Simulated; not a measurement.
**VN (singlet): PBE, r2SCAN, PBE0, B3LYP, wB97M-V, B2PLYP, RPA-PBE over vertical spin and charge gaps, def2-SVP**

How well do these functionals follow the top wave-function level for VN (singlet) over vertical spin and charge gaps?

The runs use an electronic-structure code, Gaussian basis; def2-SVP, all electrons in the functionals, frozen cores in the correlation of double hybrids and RPA.

To be run: PBE, r2SCAN, PBE0, B3LYP, wB97M-V, B2PLYP, RPA-PBE, at charge 0, singlet; charge 0, triplet; charge 1, doublet.

11 further runs of the same task are left out: 7 for a known fault of the program, 4 set aside as unsound or not needed.

### 1 What is computed

The geometry is a PBE0/def2-TZVP stationary point (not a proven minimum).

2 atoms, charge 0, spin multiplicity 1.

Atoms are counted from 1 here; the program's logs count them from 0.

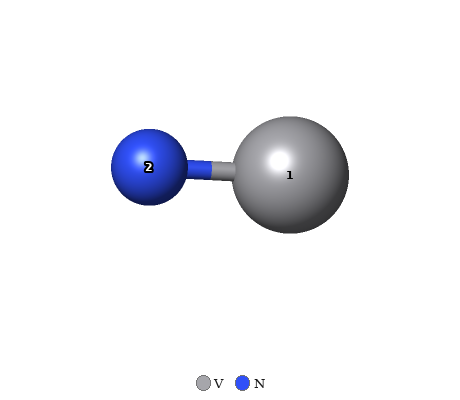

The geometry (vanadium grey, nitrogen blue); atoms are numbered from 1 in the order of the file.

No dispersion term is added; wB97M-V holds VV10 nonlocal correlation. B3LYP takes the VWN-RPA correlation.

The geometry shown and the zero of energy belong to the point charge 0, singlet. The yardstick, UCCSD(T), and other wave-function levels (R restricted, U unrestricted, valence and pair active spaces) come from earlier runs.

### 2 PBE, charge 0, singlet

Input file in.yaml:

```yaml
crystal:
  periodic: [false, false, false]
  atoms:
    - {symbol: V, position_ang: [0.000000, 0.000000, 0.000000]}
    - {symbol: N, position_ang: [0.000000, 0.000000, 1.513600]}
basis:
  gaussian: {orbitals: def2-SVP}
magnetization: {spin_polarized: true, initial_magnetization: 0}
hamiltonian: {xc: {name: PBE}}
output: {orbitals: {seedname: orbitals}}
```

Run with:

```bash
dft run in.yaml --threads 1 --pin off --events-out ev --progress --plain --max-ram 2816MiB --backend cpu
```

The program printed:

```text
Functional definition: PBE
  name "PBE"
  cite "Perdew, Burke & Ernzerhof, Phys. Rev. Lett. 77, 3865 (1996) doi:10.1103/PhysRevLett.77.3865"
  parent pbe
  parameter kappa = 0.804
  parameter beta = 0.06672455060314922
  exchange = pbe_x(kappa = kappa, mu = beta*pi^2/3)
  correlation = pbe_c(beta = beta)
554 factors; their error is unknown
mean field evaluation 1: about -27151.5116 eV, gradient 4.6e1 eV
mean field evaluation 2: about -27058.7346 eV, gradient 1.1e2 eV
mean field evaluation 4: about -27159.4468 eV, gradient 1.6e1 eV
mean field evaluation 8: about -27159.6602 eV, gradient 1.5e1 eV
mean field evaluation 16: about -27161.7709 eV, gradient 3.0e0 eV
mean field evaluation 32: about -27162.5903 eV, gradient 2.9e-5 eV
mean field evaluation 64: about -27162.5903 eV, gradient 2.1e-5 eV
mean field evaluation 96: about -27162.5903 eV, gradient 4.7e-3 eV
mean field evaluation 128: about -27161.9189 eV, gradient 1.0e1 eV
mean field evaluation 160: about -27161.3645 eV, gradient 4.7e0 eV
mean field -27162.59032910 eV, -998.2067831294 hartree, gradient 2.7e-6 eV, S^2 1.006176; 9 other end points of the search recorded, 0 dependent functions left out
reference -27162.59037616 eV, -998.2067848588 hartree; 15, 15 occupied and 30, 30 virtual orbitals, 554 factors
Total energy: -27162.59037616 eV, -998.2067848588 hartree
```

Run time: 10 s. Hardware: 1 thread of AMD EPYC 7R13, shared host.

From the report: ⟨S²⟩ of the determinant 1.006 (pure singlet: 0.00). The determinant is far from a pure spin state, so its energy mixes those of several spin states (harmless only where they are near-degenerate, as at dissociation).

### 3 PBE, charge 0, triplet

in.yaml: that of step 2 with these lines changed.

```diff
@@ -7,3 +7,3 @@
   gaussian: {orbitals: def2-SVP}
-magnetization: {spin_polarized: true, initial_magnetization: 0}
+magnetization: {spin_polarized: true, initial_magnetization: 2}
 hamiltonian: {xc: {name: PBE}}
```

Same command.

The program printed:

```text
Functional definition: PBE
  name "PBE"
  cite "Perdew, Burke & Ernzerhof, Phys. Rev. Lett. 77, 3865 (1996) doi:10.1103/PhysRevLett.77.3865"
  parent pbe
  parameter kappa = 0.804
  parameter beta = 0.06672455060314922
  exchange = pbe_x(kappa = kappa, mu = beta*pi^2/3)
  correlation = pbe_c(beta = beta)
554 factors; their error is unknown
mean field evaluation 1: about -27152.8005 eV, gradient 4.6e1 eV
mean field evaluation 2: about -27059.5443 eV, gradient 1.1e2 eV
mean field evaluation 4: about -27159.9710 eV, gradient 2.6e1 eV
mean field evaluation 8: about -27159.9735 eV, gradient 2.6e1 eV
mean field evaluation 16: about -27162.9210 eV, gradient 2.7e-2 eV
mean field evaluation 32: about -27162.9210 eV, gradient 5.8e-6 eV
mean field evaluation 64: about -27162.9210 eV, gradient 1.6e-2 eV
mean field -27162.92101251 eV, -998.2189355205 hartree, gradient 9.3e-6 eV, S^2 2.028293; 3 other end points of the search recorded, 0 dependent functions left out
reference -27162.92106174 eV, -998.2189373296 hartree; 16, 14 occupied and 29, 31 virtual orbitals, 554 factors
Total energy: -27162.92106174 eV, -998.2189373296 hartree
```

Run time: 4.8 s. Hardware: 1 thread of AMD EPYC 7R13, shared host.

From the report: ⟨S²⟩ of the determinant 2.028 (pure triplet: 2.00).

From charge 0, singlet: -7.6 kcal/mol.

### 4 PBE, charge 1, doublet

in.yaml: that of step 3 with these lines changed.

```diff
@@ -7,3 +7,4 @@
   gaussian: {orbitals: def2-SVP}
-magnetization: {spin_polarized: true, initial_magnetization: 2}
+total_charge: 1
+magnetization: {spin_polarized: true, initial_magnetization: 1}
 hamiltonian: {xc: {name: PBE}}
```

Launched as before.

The program printed:

```text
Functional definition: PBE
  name "PBE"
  cite "Perdew, Burke & Ernzerhof, Phys. Rev. Lett. 77, 3865 (1996) doi:10.1103/PhysRevLett.77.3865"
  parent pbe
  parameter kappa = 0.804
  parameter beta = 0.06672455060314922
  exchange = pbe_x(kappa = kappa, mu = beta*pi^2/3)
  correlation = pbe_c(beta = beta)
554 factors; their error is unknown
mean field evaluation 1: about -27129.2393 eV, gradient 8.5e1 eV
mean field evaluation 2: about -26827.0175 eV, gradient 2.1e2 eV
mean field evaluation 4: about -27151.7056 eV, gradient 3.4e1 eV
mean field evaluation 8: about -27155.9376 eV, gradient 3.9e0 eV
mean field evaluation 16: about -27155.9839 eV, gradient 1.8e-3 eV
mean field -27155.98389065 eV, -997.9640009945 hartree, gradient 1.2e-5 eV, S^2 0.774474; 1 other end points of the search recorded, 0 dependent functions left out
reference -27155.98395368 eV, -997.9640033107 hartree; 15, 14 occupied and 30, 31 virtual orbitals, 554 factors
Total energy: -27155.98395368 eV, -997.9640033107 hartree
```

Run time: 1.5 s. Hardware: 1 thread of AMD EPYC 7R13, shared host.

From the report: ⟨S²⟩ of the determinant 0.774 (pure doublet: 0.75).

From charge 0, singlet: +152.3 kcal/mol.

### 5 r2SCAN, charge 0, singlet

Input file in.yaml:

```yaml
crystal:
  periodic: [false, false, false]
  atoms:
    - {symbol: V, position_ang: [0.000000, 0.000000, 0.000000]}
    - {symbol: N, position_ang: [0.000000, 0.000000, 1.513600]}
basis:
  gaussian: {orbitals: def2-SVP}
magnetization: {spin_polarized: true, initial_magnetization: 0}
hamiltonian: {xc: {name: r2SCAN}}
```

The command is unchanged.

The program printed, shortened:

```text
Functional definition: r2SCAN
  name "r2SCAN"
  cite "Furness, Kaplan, Ning, Perdew & Sun, J. Phys. Chem. Lett. 11, 8208 (2020) doi:10.1021/acs.jpclett.0c02405"
  cite "Furness, Kaplan, Ning, Perdew & Sun, J. Phys. Chem. Lett. 11, 9248 (2020) doi:10.1021/acs.jpclett.0c03077"
  parent r2scan
[...]
554 factors; their error is unknown
[...]
mean field -27168.47076328 eV, -998.4228850998 hartree, gradient 2.1e-6 eV, S^2 1.022665; 11 other end points of the search recorded, 0 dependent functions left out
reference -27168.47080069 eV, -998.4228864746 hartree; 15, 15 occupied and 30, 30 virtual orbitals, 554 factors
Total energy: -27168.47080069 eV, -998.4228864746 hartree
```

Wall time 25 s (1 thread of AMD EPYC 7R13, shared host).

From the report: ⟨S²⟩ of the determinant 1.023 (pure singlet: 0.00). The determinant is far from a pure spin state, so its energy mixes those of several spin states (harmless only where they are near-degenerate, as at dissociation).

### 6 r2SCAN, charge 0, triplet

in.yaml: that of step 5 with these lines changed.

```diff
@@ -7,3 +7,3 @@
   gaussian: {orbitals: def2-SVP}
-magnetization: {spin_polarized: true, initial_magnetization: 0}
+magnetization: {spin_polarized: true, initial_magnetization: 2}
 hamiltonian: {xc: {name: r2SCAN}}
```

Same command.

The program printed:

```text
Functional definition: r2SCAN
  name "r2SCAN"
  cite "Furness, Kaplan, Ning, Perdew & Sun, J. Phys. Chem. Lett. 11, 8208 (2020) doi:10.1021/acs.jpclett.0c02405"
  cite "Furness, Kaplan, Ning, Perdew & Sun, J. Phys. Chem. Lett. 11, 9248 (2020) doi:10.1021/acs.jpclett.0c03077"
  parent r2scan
  parameter k0 = 0.174
  parameter k1 = 0.065
  parameter a1 = 4.9479
  exchange = r2scan_x(k0 = k0, k1 = k1, a1 = a1)
  correlation = r2scan_c
554 factors; their error is unknown
mean field evaluation 1: about -27159.5578 eV, gradient 4.3e1 eV
mean field evaluation 2: about -27088.0666 eV, gradient 1.1e2 eV
mean field evaluation 4: about -27167.6049 eV, gradient 1.1e1 eV
mean field evaluation 8: about -27168.4122 eV, gradient 1.1e1 eV
mean field evaluation 16: about -27168.8962 eV, gradient 1.9e-2 eV
mean field evaluation 32: about -27168.8882 eV, gradient 3.0e-1 eV
mean field -27168.89619502 eV, -998.4385194277 hartree, gradient 1.2e-5 eV, S^2 2.068440; 2 other end points of the search recorded, 0 dependent functions left out
reference -27168.89623068 eV, -998.4385207384 hartree; 16, 14 occupied and 29, 31 virtual orbitals, 554 factors
Total energy: -27168.89623068 eV, -998.4385207384 hartree
```

It took 5.5 s on 1 thread of AMD EPYC 7R13, shared host.

From the report: ⟨S²⟩ of the determinant 2.068 (pure triplet: 2.00).

From charge 0, singlet: -9.8 kcal/mol.

### 7 r2SCAN, charge 1, doublet

in.yaml: that of step 6 with these lines changed.

```diff
@@ -7,3 +7,4 @@
   gaussian: {orbitals: def2-SVP}
-magnetization: {spin_polarized: true, initial_magnetization: 2}
+total_charge: 1
+magnetization: {spin_polarized: true, initial_magnetization: 1}
 hamiltonian: {xc: {name: r2SCAN}}
```

The command is unchanged.

The program printed:

```text
Functional definition: r2SCAN
  name "r2SCAN"
  cite "Furness, Kaplan, Ning, Perdew & Sun, J. Phys. Chem. Lett. 11, 8208 (2020) doi:10.1021/acs.jpclett.0c02405"
  cite "Furness, Kaplan, Ning, Perdew & Sun, J. Phys. Chem. Lett. 11, 9248 (2020) doi:10.1021/acs.jpclett.0c03077"
  parent r2scan
  parameter k0 = 0.174
  parameter k1 = 0.065
  parameter a1 = 4.9479
  exchange = r2scan_x(k0 = k0, k1 = k1, a1 = a1)
  correlation = r2scan_c
554 factors; their error is unknown
mean field evaluation 1: about -27138.2095 eV, gradient 8.0e1 eV
mean field evaluation 2: about -26843.9029 eV, gradient 2.1e2 eV
mean field evaluation 4: about -27159.6789 eV, gradient 2.4e1 eV
mean field evaluation 8: about -27161.8418 eV, gradient 5.7e0 eV
mean field evaluation 16: about -27161.9402 eV, gradient 7.8e-4 eV
mean field -27161.94023492 eV, -998.1828926091 hartree, gradient 8.4e-5 eV, S^2 0.823470; 0 other end points of the search recorded, 0 dependent functions left out
reference -27161.94026107 eV, -998.1828935700 hartree; 15, 14 occupied and 30, 31 virtual orbitals, 554 factors
Total energy: -27161.94026107 eV, -998.1828935700 hartree
```

Run time: 2.6 s. Hardware: 1 thread of AMD EPYC 7R13, shared host.

From the report: ⟨S²⟩ of the determinant 0.823 (pure doublet: 0.75).

From charge 0, singlet: +150.6 kcal/mol.

### 8 PBE0, charge 0, singlet

Input file in.yaml:

```yaml
crystal:
  periodic: [false, false, false]
  atoms:
    - {symbol: V, position_ang: [0.000000, 0.000000, 0.000000]}
    - {symbol: N, position_ang: [0.000000, 0.000000, 1.513600]}
basis:
  gaussian: {orbitals: def2-SVP}
magnetization: {spin_polarized: true, initial_magnetization: 0}
hamiltonian: {xc: {name: PBE0}}
output: {orbitals: {seedname: orbitals}}
```

Same command.

The program printed, shortened:

```text
Functional definition: PBE0
  name "PBE0"
  cite "Adamo & Barone, J. Chem. Phys. 110, 6158 (1999) doi:10.1063/1.478522"
  cite "Perdew, Burke & Ernzerhof, Phys. Rev. Lett. 77, 3865 (1996) doi:10.1103/PhysRevLett.77.3865"
  parent pbe
[...]
494 factors; integrals over basis functions are off by at most 8.7e-4 eV
[...]
mean field -27162.31736012 eV, -998.1967517045 hartree, gradient 1.6e-5 eV, S^2 1.022304; 5 other end points of the search recorded, 0 dependent functions left out
reference -27162.31739618 eV, -998.1967530296 hartree; 15, 15 occupied and 30, 30 virtual orbitals, 494 factors
Total energy: -27162.31739618 eV, -998.1967530296 hartree
```

It took 4.4 s on 1 thread of AMD EPYC 7R13, shared host.

From the report: ⟨S²⟩ of the determinant 1.022 (pure singlet: 0.00). The determinant is far from a pure spin state, so its energy mixes those of several spin states (harmless only where they are near-degenerate, as at dissociation).

### 9 PBE0, charge 0, triplet

in.yaml: that of step 8 with these lines changed.

```diff
@@ -7,3 +7,3 @@
   gaussian: {orbitals: def2-SVP}
-magnetization: {spin_polarized: true, initial_magnetization: 0}
+magnetization: {spin_polarized: true, initial_magnetization: 2}
 hamiltonian: {xc: {name: PBE0}}
```

Launched as before.

The program printed, shortened:

```text
Functional definition: PBE0
  name "PBE0"
  cite "Adamo & Barone, J. Chem. Phys. 110, 6158 (1999) doi:10.1063/1.478522"
  cite "Perdew, Burke & Ernzerhof, Phys. Rev. Lett. 77, 3865 (1996) doi:10.1103/PhysRevLett.77.3865"
  parent pbe
[...]
494 factors; integrals over basis functions are off by at most 8.7e-4 eV
[...]
mean field -27162.64870401 eV, -998.2089283677 hartree, gradient 1.9e-5 eV, S^2 2.076043; 1 other end points of the search recorded, 0 dependent functions left out
reference -27162.64874191 eV, -998.2089297607 hartree; 16, 14 occupied and 29, 31 virtual orbitals, 494 factors
Total energy: -27162.64874191 eV, -998.2089297607 hartree
```

Run time: 1.9 s. Hardware: 1 thread of AMD EPYC 7R13, shared host.

From the report: ⟨S²⟩ of the determinant 2.076 (pure triplet: 2.00).

From charge 0, singlet: -7.6 kcal/mol.

### 10 PBE0, charge 1, doublet

in.yaml: that of step 9 with these lines changed.

```diff
@@ -7,3 +7,4 @@
   gaussian: {orbitals: def2-SVP}
-magnetization: {spin_polarized: true, initial_magnetization: 2}
+total_charge: 1
+magnetization: {spin_polarized: true, initial_magnetization: 1}
 hamiltonian: {xc: {name: PBE0}}
```

The command is unchanged.

The program printed:

```text
Functional definition: PBE0
  name "PBE0"
  cite "Adamo & Barone, J. Chem. Phys. 110, 6158 (1999) doi:10.1063/1.478522"
  cite "Perdew, Burke & Ernzerhof, Phys. Rev. Lett. 77, 3865 (1996) doi:10.1103/PhysRevLett.77.3865"
  parent pbe
  parameter a = 0.25
  parameter kappa = 0.804
  parameter beta = 0.06672455060314922
  exchange = (1 - a)*pbe_x(kappa = kappa, mu = beta*pi^2/3) + a*exact_x
  correlation = pbe_c(beta = beta)
494 factors; integrals over basis functions are off by at most 8.7e-4 eV
mean field evaluation 1: about -27130.8866 eV, gradient 8.1e1 eV
mean field evaluation 2: about -26858.2616 eV, gradient 2.1e2 eV
mean field evaluation 4: about -27155.2812 eV, gradient 9.7e0 eV
mean field evaluation 8: about -27155.6755 eV, gradient 7.4e-1 eV
mean field evaluation 16: about -27155.7246 eV, gradient 1.6e-3 eV
mean field -27155.72460087 eV, -997.9544722708 hartree, gradient 4.0e-5 eV, S^2 0.841973; 0 other end points of the search recorded, 0 dependent functions left out
reference -27155.72464568 eV, -997.9544739175 hartree; 15, 14 occupied and 30, 31 virtual orbitals, 494 factors
Total energy: -27155.72464568 eV, -997.9544739175 hartree
```

It took 1.3 s on 1 thread of AMD EPYC 7R13, shared host.

From the report: ⟨S²⟩ of the determinant 0.842 (pure doublet: 0.75).

From charge 0, singlet: +152.0 kcal/mol.

### 11 B3LYP, charge 0, singlet

Input file in.yaml:

```yaml
crystal:
  periodic: [false, false, false]
  atoms:
    - {symbol: V, position_ang: [0.000000, 0.000000, 0.000000]}
    - {symbol: N, position_ang: [0.000000, 0.000000, 1.513600]}
basis:
  gaussian: {orbitals: def2-SVP}
magnetization: {spin_polarized: true, initial_magnetization: 0}
hamiltonian: {xc: {name: B3LYP}}
```

Same command.

The program printed, shortened:

```text
Functional definition: B3LYP
  name "B3LYP"
  cite "Stephens, Devlin, Chabalowski & Frisch, J. Phys. Chem. 98, 11623 (1994) doi:10.1021/j100096a001"
  cite "Becke, Phys. Rev. A 38, 3098 (1988) doi:10.1103/PhysRevA.38.3098"
  cite "Lee, Yang & Parr, Phys. Rev. B 37, 785 (1988) doi:10.1103/PhysRevB.37.785"
  cite "Vosko, Wilk & Nusair, Can. J. Phys. 58, 1200 (1980) doi:10.1139/p80-159"
[...]
494 factors; integrals over basis functions are off by at most 8.7e-4 eV
[...]
mean field -27170.38141002 eV, -998.4931000723 hartree, gradient 2.4e-5 eV, S^2 1.018112; 4 other end points of the search recorded, 0 dependent functions left out
reference -27170.38159804 eV, -998.4931069820 hartree; 15, 15 occupied and 30, 30 virtual orbitals, 494 factors
Total energy: -27170.38159804 eV, -998.4931069820 hartree
```

Run time: 4.1 s. Hardware: 1 thread of AMD EPYC 7R13, shared host.

From the report: ⟨S²⟩ of the determinant 1.018 (pure singlet: 0.00). The determinant is far from a pure spin state, so its energy mixes those of several spin states (harmless only where they are near-degenerate, as at dissociation).

### 12 B3LYP, charge 0, triplet

in.yaml: that of step 11 with these lines changed.

```diff
@@ -7,3 +7,3 @@
   gaussian: {orbitals: def2-SVP}
-magnetization: {spin_polarized: true, initial_magnetization: 0}
+magnetization: {spin_polarized: true, initial_magnetization: 2}
 hamiltonian: {xc: {name: B3LYP}}
```

Launched as before.

The program printed, shortened:

```text
Functional definition: B3LYP
  name "B3LYP"
  cite "Stephens, Devlin, Chabalowski & Frisch, J. Phys. Chem. 98, 11623 (1994) doi:10.1021/j100096a001"
  cite "Becke, Phys. Rev. A 38, 3098 (1988) doi:10.1103/PhysRevA.38.3098"
  cite "Lee, Yang & Parr, Phys. Rev. B 37, 785 (1988) doi:10.1103/PhysRevB.37.785"
  cite "Vosko, Wilk & Nusair, Can. J. Phys. 58, 1200 (1980) doi:10.1139/p80-159"
[...]
494 factors; integrals over basis functions are off by at most 8.7e-4 eV
[...]
mean field -27170.61968844 eV, -998.5018566426 hartree, gradient 2.1e-5 eV, S^2 2.046107; 1 other end points of the search recorded, 0 dependent functions left out
reference -27170.61988238 eV, -998.5018637700 hartree; 16, 14 occupied and 29, 31 virtual orbitals, 494 factors
Total energy: -27170.61988238 eV, -998.5018637700 hartree
```

It took 1.6 s on 1 thread of AMD EPYC 7R13, shared host.

From the report: ⟨S²⟩ of the determinant 2.046 (pure triplet: 2.00).

From charge 0, singlet: -5.5 kcal/mol.

### 13 B3LYP, charge 1, doublet

in.yaml: that of step 12 with these lines changed.

```diff
@@ -7,3 +7,4 @@
   gaussian: {orbitals: def2-SVP}
-magnetization: {spin_polarized: true, initial_magnetization: 2}
+total_charge: 1
+magnetization: {spin_polarized: true, initial_magnetization: 1}
 hamiltonian: {xc: {name: B3LYP}}
```

The command is unchanged.

The program printed, shortened:

```text
Functional definition: B3LYP
  name "B3LYP"
  cite "Stephens, Devlin, Chabalowski & Frisch, J. Phys. Chem. 98, 11623 (1994) doi:10.1021/j100096a001"
  cite "Becke, Phys. Rev. A 38, 3098 (1988) doi:10.1103/PhysRevA.38.3098"
  cite "Lee, Yang & Parr, Phys. Rev. B 37, 785 (1988) doi:10.1103/PhysRevB.37.785"
  cite "Vosko, Wilk & Nusair, Can. J. Phys. 58, 1200 (1980) doi:10.1139/p80-159"
[...]
494 factors; integrals over basis functions are off by at most 8.7e-4 eV
[...]
mean field -27163.61750115 eV, -998.2445310060 hartree, gradient 5.5e-5 eV, S^2 0.808235; 0 other end points of the search recorded, 0 dependent functions left out
reference -27163.61772288 eV, -998.2445391543 hartree; 15, 14 occupied and 30, 31 virtual orbitals, 494 factors
Total energy: -27163.61772288 eV, -998.2445391543 hartree
```

Run time: 1.5 s. Hardware: 1 thread of AMD EPYC 7R13, shared host.

From the report: ⟨S²⟩ of the determinant 0.808 (pure doublet: 0.75).

From charge 0, singlet: +156.0 kcal/mol.

### 14 wB97M-V, charge 0, singlet

Input file in.yaml:

```yaml
crystal:
  periodic: [false, false, false]
  atoms:
    - {symbol: V, position_ang: [0.000000, 0.000000, 0.000000]}
    - {symbol: N, position_ang: [0.000000, 0.000000, 1.513600]}
basis:
  gaussian: {orbitals: def2-SVP}
magnetization: {spin_polarized: true, initial_magnetization: 0}
hamiltonian: {xc: {name: wB97M-V}}
output: {orbitals: {seedname: orbitals}}
```

The command is unchanged.

The program printed, shortened:

```text
Functional definition: wB97M-V
  name "wB97M-V"
  cite "Mardirossian & Head-Gordon, J. Chem. Phys. 144, 214110 (2016) doi:10.1063/1.4952647"
  cite "Becke, J. Chem. Phys. 107, 8554 (1997) doi:10.1063/1.475007"
  cite "Vydrov & Van Voorhis, J. Chem. Phys. 133, 244103 (2010) doi:10.1063/1.3521275"
  # Of w^i u^j: cxij and so on, Table III.
[...]
  gx(w, u) = 1 - cx + cx01*u + cx10*w
  gss(w, u) = css00 + css04*u^4 + css10*w + css20*w^2 + css43*w^4*u^3
  gos(w, u) = cos00 + cos10*w + (cos20 + cos21*u)*w^2 + (cos60 + cos61*u)*w^6
[...]
      + integral(e_c_pw_mod_opposite_spin*gos(b97_w_opposite, b97_u_opposite)) + vv10(b, c)
494 factors; integrals over basis functions are off by at most 8.7e-4 eV
90 factors; integrals over basis functions are off by at most 2.2e-4 eV
[...]
mean field -27167.47400122 eV, -998.3862547695 hartree, gradient 1.7e-5 eV, S^2 1.038318; 5 other end points of the search recorded, 0 dependent functions left out
reference -27167.47404391 eV, -998.3862563385 hartree; 15, 15 occupied and 30, 30 virtual orbitals, 494 factors
Total energy: -27167.47404391 eV, -998.3862563385 hartree
```

Run time: 15 s. Hardware: 1 thread of AMD EPYC 7R13, shared host.

From the report: ⟨S²⟩ of the determinant 1.038 (pure singlet: 0.00). The determinant is far from a pure spin state, so its energy mixes those of several spin states (harmless only where they are near-degenerate, as at dissociation).

(Continued in part 2 of 2.)
